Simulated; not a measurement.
## MoS$_{2}$: single-point calculation (part 1 of 2)

The run: single-point calculation of MoS$_{2}$ (R-3m, 3 atoms in the cell). Method and program: DFT PBE+U, spin-orbit coupling, plane waves, PAW, Ueff = 8 eV on Mo atom 1 d.

The structure derives from an entry of the Crystallography Open Database. It belongs to a series of runs on one base structure; here: from atoms, default search. Figures and captions count atoms from 1; the log counts them from 0 in places.

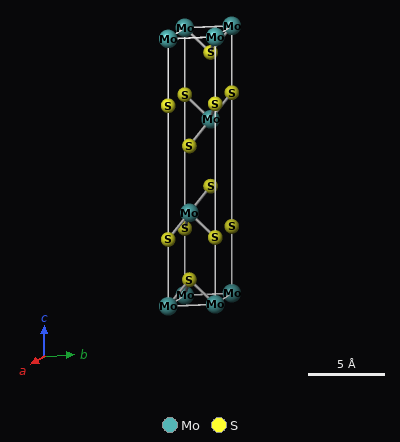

**Figure 1.** The input geometry (ball-and-stick view of the cell 3 times as large as that of the calculation, set on its symmetry axes, seen slightly off an axis). Near neighbours in the crystal (not all of them lie inside the picture): Mo has 6 S at 2.39 Å; S has 3 Mo at 2.39 Å.

## Input
```yaml
crystal:
  lattice:
    - [1.58550029, 0.91538902, 6.11499825]
    - [-1.58550029, 0.91538902, 6.11499825]
    - [0.0, -1.83077804, 6.11499825]
  atoms:
    - { symbol: Mo, position: [0.0, 0.0, 0.0], spin: 2.0, spin_axis: [1.0, 0.0, 0.0] }
    - { symbol: S, position: [0.75, 0.75, 0.75] }
    - { symbol: S, position: [0.25, 0.25, 0.25] }
basis:
  ecutwfc: 420
  ecutrho_ratio: 4
kpoints:
  mp_grid: { grid: [7, 7, 7] }
hamiltonian:
  xc: pbe
  hubbard: { sites: [{ site: 0, l: d, u_eff: 8.0 }] }
scf:
  occupations: { method: gaussian, width: 0.05 }
output:
  forces: true
  stress: true
  eigenvalues: true
  populations: true
  hubbard: { sites: [{ site: 0, l: d }] }
  write_density: true
  write_potential: true
  elf: true
  volumetric_format: npy
magnetization:
  noncollinear: true
  spin_orbit: true
```

Command:
```bash
dft run input.yaml --threads 4 --pin off --max-ram 6144MiB --backend cpu --events-out ev --progress --plain --runs-dir out
```

## Log
```
Warning: output.stress: scf.convergence.dr2_threshold = 1e-7 eV (the SCF's general default) is looser than the 3e-10 eV advised for a printed stress (1e-10 eV for each atom of the cell: 3). What an SCF threshold leaves in a stress goes as its square root, and in the free energy as the threshold itself, and one threshold admits the most on a small cell: of the crystals measured, under no hybrid functional and no lock of the moments, on runs that ended without the residual-converged pass, on stresses that held no estimate of that error, the worst erred by over 100 MPa in a component at 1e-7 eV an atom and by under 5 at 1e-10. Set scf.convergence.dr2_threshold to 3e-10 eV or tighter. The threshold is an SCF's pass mark: one that does not reach it within its budget of iterations ends unconverged, or closes short of it on a stop that the run arms, and scf.convergence.dr2_threshold's page says what that costs each kind of run
basis.fft_grid_basis auto: the FFT boxes are laid along the combinations [[1, -1, 0], [0, 1, 0], [0, -1, 1]] of the cell's own vectors, 3.171, 6.383 and 3.171 Å long. The dense box has 24×45×24 points. Along the cell's own vectors, as sized, it would have 45×45×45, 3.52 times as many. Of the 4 symmetry operations that the crystal satisfies within crystal.symmetry.tolerance (time reversal apart; of a slab, those that keep its plane) the dense box along the cell's own vectors carries 4, and the one as laid loses 2 of those. basis.fft_grid_basis: typed keeps the cell's own vectors: state it where this run's energies or levels are differenced outside the engine with another run's, or held beside a run that keeps those vectors. Those combinations have planes normal to reciprocal vector 3, as the cell's own vectors have. Each planar average written beside output.write_density, output.write_potential has a row for each plane of the box: 24. The volumetric files lie along those combinations, not along the cell's own vectors: a cube or XSF file states them, and fields.json those of NumPy files.
Mo: projections on atomic orbitals take those of the free atom [Ar 3d10] 4s2 4p6 4d5 5s1, of charge +0.00 (hamiltonian.pseudopotentials.projection_atoms); the dataset's partial waves leave at most 3.4e-8 of an orbital's norm unspanned inside its sphere
S: projections on atomic orbitals take those of the free atom [Ne] 3s2 3p4, of charge +0.00 (hamiltonian.pseudopotentials.projection_atoms); the dataset's partial waves leave at most 1.5e-11 of an orbital's norm unspanned inside its sphere
Engine: dft, aarch64-unknown-linux-gnu
Pseudopotentials: kind: paw_fr
Pseudopotential: Mo, paw_fr, valence charge 14, recommended cutoff 420 eV (normal), Mo.paw#standard-fr
Pseudopotential: S, paw_fr, valence charge 6, recommended cutoff 420 eV (normal), S.paw#standard-fr
Functional definition: PBE
  parameter kappa = 0.804
  parameter beta = 0.06672455060314922
  exchange = pbe_x(kappa = kappa, mu = beta*pi^2/3)
  correlation = pbe_c(beta = beta)
Crystal: 3 atoms, lattice volume = 53.250 Å³
Basis set: ecut = 420 eV, 1023 PW (Γ), FFT grids on a1−a2, a2, −a2+a3, exchange–correlation on 48×90×48 points (8 copies of the dense FFT grid, shifted against one another)
Bands: 34, of which v1, the nominal top of the filled ones, is band 26 counted from 1 (25 counted from 0)
Symmetry: 4 space group operations
Magnetic group: BNS 12.58 (UNI 65), of the structure as read, at distance tolerance 3.8e-5 Å
k-points: 100 of 343
Projection manifold: j_resolved (fully-relativistic pseudo-atomic orbitals)
Non-local potential: Mo, projectors of the file, l = 0: 3, l = 1: 4, l = 2: 4, l = 3: 2
Non-local potential: S, projectors of the file, l = 0: 2, l = 1: 4, l = 2: 4
PAW form: soft (Blöchl's): semilocal exchange-correlation on the pseudo side does not see the compensation charge
PAW one-centre angular grid: Mo, 590 points (default); XC on 64 Gauss nodes
PAW one-centre angular grid: S, 110 points (default); XC on 64 Gauss nodes
Initial density: superposition of atomic densities (chi_scale 0.1, normalization cell)
Starting moments: Σ|m| = 2 μB on 1 of 3 sites
Initial wavefunctions: pseudopotential atomic-orbital guess
Functional: x = pbe(κ = 0.804, μ = 0.2195149727645171), c = pbe(β = 0.06672455060314922)
SCF iter   1: F=—  HF=-6754.661784 eV  |F-HF|=—  |Δ(HF+E_count)|=         —  Δρ=8.61e-2  dr2=6.53e0  dr2_m=3.75e-1  ethr=3.10e-3  |M|=1.83e0 ∫|m|=2.18e0 μB  |m|>n=0.0e0 m-floor=0.0e0 τ_xc=8.7e-16 mc-row=0.0e0  β_m=0.30  ⟨swp⟩=7.8  Hψ=17909  notcnv=0  defer=14
preconditioner: auto → Kerker (q_TF=auto, 2.421 Å⁻¹)  [metal: Δε(μ)=0.005 eV  Ē_g=9.329 eV  σ=0.050 eV  W_gap=0.05  n_scr=16 (ndim 8)  ℏωp=21.6 eV  f_vac=0.002  D(μ)=1.92/eV (n_scr^D=16)]
spin=Noncollinear: Kerker preconditioning applied to the charge; magnetization (m_x, m_y, m_z) channels mix plain (no charge-response kernel on spin).
SCF iter   2: F=—  HF=-6753.953475 eV  |F-HF|=—  |Δ(HF+E_count)|=   7.08e-1  Δρ=4.78e-2  dr2=1.63e0  dr2_m=1.73e-1  ethr=3.10e-3  |M|=1.98e0 ∫|m|=2.51e0 μB  |m|>n=0.0e0 m-floor=0.0e0 τ_xc=4.8e-4 mc-row=0.0e0  β_m=1.00  ⟨swp⟩=2.8  Hψ=6580  notcnv=0  defer=179
SCF iter   3: F=—  HF=-6754.089290 eV  |F-HF|=—  |Δ(HF+E_count)|=   1.36e-1  Δρ=2.09e-2  dr2=2.78e-1  dr2_m=5.31e-2  ethr=3.10e-3  |M|=2.08e0 ∫|m|=2.98e0 μB  |m|>n=0.0e0 m-floor=0.0e0 τ_xc=1.3e-3 mc-row=0.0e0  β_m=1.00  ⟨swp⟩=2.8  Hψ=6662  notcnv=0  defer=179
SCF iter   4: F=—  HF=-6754.308397 eV  |F-HF|=—  |Δ(HF+E_count)|=   2.19e-1  Δρ=1.39e-2  dr2=1.29e-1  dr2_m=2.89e-3  ethr=1.07e-3  |M|=2.01e0 ∫|m|=3.09e0 μB  |m|>n=0.0e0 m-floor=0.0e0 τ_xc=2.1e-3 mc-row=0.0e0  β_m=0.30  ⟨swp⟩=3.4  Hψ=6796  notcnv=0  defer=205
SCF iter   5: F=—  HF=-6754.400982 eV  |F-HF|=—  |Δ(HF+E_count)|=   9.26e-2  Δρ=6.51e-3  dr2=7.61e-3  dr2_m=5.17e-3  ethr=4.96e-4  |M|=2.08e0 ∫|m|=3.17e0 μB  |m|>n=0.0e0 m-floor=0.0e0 τ_xc=2.8e-3 mc-row=0.0e0  β_m=1.00  ⟨swp⟩=2.2  Hψ=5339  notcnv=0  defer=205
SCF iter   6: F=—  HF=-6754.494578 eV  |F-HF|=—  |Δ(HF+E_count)|=   9.36e-2  Δρ=6.32e-3  dr2=4.65e-2  dr2_m=3.43e-3  ethr=2.93e-5  |M|=2.08e0 ∫|m|=3.29e0 μB  |m|>n=0.0e0 m-floor=0.0e0 τ_xc=3.6e-3 mc-row=0.0e0  β_m=1.00  ⟨swp⟩=2.1  Hψ=7237  notcnv=0  defer=240
SCF iter   7: F=—  HF=-6754.545391 eV  |F-HF|=—  |Δ(HF+E_count)|=   5.08e-2  Δρ=1.50e-3  dr2=3.71e-4  dr2_m=2.82e-4  ethr=2.93e-5  |M|=2.08e0 ∫|m|=3.32e0 μB  |m|>n=0.0e0 m-floor=0.0e0 τ_xc=4.3e-3 mc-row=0.0e0  β_m=1.00  ⟨swp⟩=3.0  Hψ=6701  notcnv=0  defer=243
SCF iter   8: F=—  HF=-6754.582280 eV  |F-HF|=—  |Δ(HF+E_count)|=   3.69e-2  Δρ=2.07e-3  dr2=2.52e-3  dr2_m=5.31e-4  ethr=1.43e-6  |M|=2.08e0 ∫|m|=3.36e0 μB  |m|>n=0.0e0 m-floor=0.0e0 τ_xc=5.0e-3 mc-row=0.0e0  β_m=1.00  ⟨swp⟩=2.3  Hψ=5989  notcnv=0  defer=243
SCF iter   9: F=—  HF=-6754.607833 eV  |F-HF|=—  |Δ(HF+E_count)|=   2.56e-2  Δρ=2.66e-3  dr2=8.20e-3  dr2_m=8.26e-5  ethr=1.43e-6  |M|=2.08e0 ∫|m|=3.37e0 μB  |m|>n=0.0e0 m-floor=0.0e0 τ_xc=5.7e-3 mc-row=0.0e0  β_m=0.30  ⟨swp⟩=3.1  Hψ=8329  notcnv=0  defer=276
SCF iter  10: F=—  HF=-6754.622123 eV  |F-HF|=—  |Δ(HF+E_count)|=   1.43e-2  Δρ=2.06e-3  dr2=1.05e-3  dr2_m=5.21e-4  ethr=1.43e-6  |M|=2.08e0 ∫|m|=3.41e0 μB  |m|>n=0.0e0 m-floor=0.0e0 τ_xc=6.2e-3 mc-row=0.0e0  β_m=1.00  ⟨swp⟩=3.0  Hψ=7158  notcnv=0  defer=281
SCF iter  11: F=—  HF=-6754.633579 eV  |F-HF|=—  |Δ(HF+E_count)|=   1.15e-2  Δρ=1.98e-3  dr2=2.53e-3  dr2_m=1.88e-4  ethr=1.43e-6  |M|=2.08e0 ∫|m|=3.43e0 μB  |m|>n=0.0e0 m-floor=0.0e0 τ_xc=6.8e-3 mc-row=0.0e0  β_m=1.00  ⟨swp⟩=2.0  Hψ=5583  notcnv=0  defer=281
SCF iter  12: F=—  HF=-6754.640454 eV  |F-HF|=—  |Δ(HF+E_count)|=   6.88e-3  Δρ=8.98e-4  dr2=8.16e-4  dr2_m=3.94e-5  ethr=1.43e-6  |M|=2.08e0 ∫|m|=3.43e0 μB  |m|>n=0.0e0 m-floor=0.0e0 τ_xc=7.3e-3 mc-row=0.0e0  β_m=1.00  ⟨swp⟩=2.0  Hψ=6084  notcnv=0  defer=278
SCF iter  13: F=—  HF=-6754.645250 eV  |F-HF|=—  |Δ(HF+E_count)|=   4.80e-3  Δρ=1.71e-3  dr2=1.50e-3  dr2_m=6.22e-5  ethr=1.43e-6  |M|=2.08e0 ∫|m|=3.44e0 μB  |m|>n=0.0e0 m-floor=0.0e0 τ_xc=7.7e-3 mc-row=0.0e0  β_m=1.00  ⟨swp⟩=2.1  Hψ=4855  notcnv=0  defer=278
SCF iter  14: F=—  HF=-6754.648112 eV  |F-HF|=—  |Δ(HF+E_count)|=   2.86e-3  Δρ=1.64e-3  dr2=1.39e-3  dr2_m=4.20e-5  ethr=1.43e-6  |M|=2.08e0 ∫|m|=3.44e0 μB  |m|>n=0.0e0 m-floor=0.0e0 τ_xc=8.0e-3 mc-row=0.0e0  β_m=1.00  ⟨swp⟩=1.8  Hψ=4200  notcnv=0  defer=279
SCF iter  15: F=—  HF=-6754.649854 eV  |F-HF|=—  |Δ(HF+E_count)|=   1.74e-3  Δρ=1.58e-3  dr2=1.09e-3  dr2_m=3.34e-5  ethr=1.43e-6  |M|=2.08e0 ∫|m|=3.44e0 μB  |m|>n=0.0e0 m-floor=0.0e0 τ_xc=8.3e-3 mc-row=0.0e0  β_m=0.30  ⟨swp⟩=2.0  Hψ=4087  notcnv=0  defer=277
Mixer restart at iter 15: flushing history
spin-set hold released at iteration 15 (site moments contracting): the magnetisation degrees of freedom join the quasi-Newton model from the next iteration; the mixer history was flushed
SCF iter  16: F=—  HF=-6754.650822 eV  |F-HF|=—  |Δ(HF+E_count)|=   9.68e-4  Δρ=1.16e-3  dr2=4.06e-4  dr2_m=2.71e-5  ethr=1.43e-6  |M|=2.09e0 ∫|m|=3.44e0 μB  |m|>n=0.0e0 m-floor=0.0e0 τ_xc=8.6e-3 mc-row=0.0e0  β_m=0.65  ⟨swp⟩=2.3  Hψ=4878  notcnv=0  defer=275
SCF iter  17: F=—  HF=-6754.652657 eV  |F-HF|=—  |Δ(HF+E_count)|=   1.83e-3  Δρ=3.51e-4  dr2=7.84e-5  dr2_m=1.55e-5  ethr=1.43e-6  |M|=2.09e0 ∫|m|=3.44e0 μB  |m|>n=0.0e0 m-floor=0.0e0 τ_xc=9.6e-3 mc-row=0.0e0  β_m=0.82  ⟨swp⟩=2.1  Hψ=5720  notcnv=0  defer=275
SCF iter  18: F=—  HF=-6754.652815 eV  |F-HF|=—  |Δ(HF+E_count)|=   1.59e-4  Δρ=1.75e-4  dr2=6.45e-6  dr2_m=3.95e-6  ethr=3.01e-7  |M|=2.09e0 ∫|m|=3.43e0 μB  |m|>n=0.0e0 m-floor=0.0e0 τ_xc=1.0e-2 mc-row=0.0e0  β_m=0.91  ⟨swp⟩=2.4  Hψ=5723  notcnv=0  defer=276
SCF iter  19: F=—  HF=-6754.652840 eV  |F-HF|=—  |Δ(HF+E_count)|=   2.47e-5  Δρ=7.70e-5  dr2=1.11e-6  dr2_m=8.90e-7  ethr=2.48e-8  |M|=2.10e0 ∫|m|=3.42e0 μB  |m|>n=0.0e0 m-floor=0.0e0 τ_xc=1.1e-2 mc-row=0.0e0  β_m=0.96  ⟨swp⟩=2.7  Hψ=6097  notcnv=0  defer=276
SCF iter  20: F=—  HF=-6754.652848 eV  |F-HF|=—  |Δ(HF+E_count)|=   8.13e-6  Δρ=3.04e-5  dr2=5.44e-8  dr2_m=1.33e-7  ethr=3.85e-10  |M|=2.10e0 ∫|m|=3.42e0 μB  |m|>n=0.0e0 m-floor=0.0e0 τ_xc=1.1e-2 mc-row=0.0e0  β_m=0.98  ⟨swp⟩=14.6  Hψ=28868  notcnv=0
SCF iter  21: F=—  HF=-6754.652852 eV  |F-HF|=—  |Δ(HF+E_count)|=   3.77e-6  Δρ=2.50e-5  dr2=3.73e-8  dr2_m=9.25e-8  ethr=2.09e-10  |M|=2.10e0 ∫|m|=3.42e0 μB  |m|>n=0.0e0 m-floor=0.0e0 τ_xc=1.1e-2 mc-row=0.0e0  β_m=0.99  ⟨swp⟩=11.6  Hψ=25676  notcnv=0
SCF iter  22: F=—  HF=-6754.652856 eV  |F-HF|=—  |Δ(HF+E_count)|=   3.83e-6  Δρ=1.57e-5  dr2=1.80e-8  dr2_m=3.70e-8  ethr=1.44e-10  |M|=2.10e0 ∫|m|=3.42e0 μB  |m|>n=0.0e0 m-floor=0.0e0 τ_xc=1.2e-2 mc-row=0.0e0  β_m=0.99  ⟨swp⟩=12.0  Hψ=26619  notcnv=0
SCF iter  23: F=-6754.652858 eV  HF=-6754.652858 eV  |F-HF|=7.80e-8  |Δ(HF+E_count)|=   1.91e-6  Δρ=5.79e-6  dr2=1.39e-8  dr2_m=5.59e-9  ethr=6.91e-11  |M|=2.10e0 ∫|m|=3.42e0 μB  |m|>n=0.0e0 m-floor=0.0e0 τ_xc=1.2e-2 mc-row=0.0e0  ⟨swp⟩=12.0  Hψ=26762  notcnv=0
SCF 1 converged in 23 iterations: F = -6754.652858 eV  dr2 = 1.39e-8
  greatest PAW one-centre occupation: 0.998 electrons in one spin orbital (limit 2), on the Mo atom at site 0 (counted from 0), in its partial waves of l = 0
```

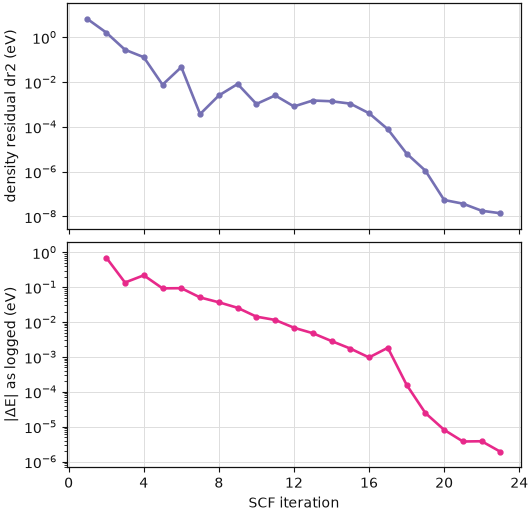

**Figure 2.** Convergence of the self-consistent field: density residual dr2 and size of the energy change against the SCF iteration. The residual falls unevenly and jumps up by a factor of two or more 4 times on the way down.

Timing: the run behind this (3 atoms in its input) took 52 s (wall time) on 4 threads of Arm Neoverse V1, with a peak memory of 0.87 GiB. The host was shared, and the program was a development build.
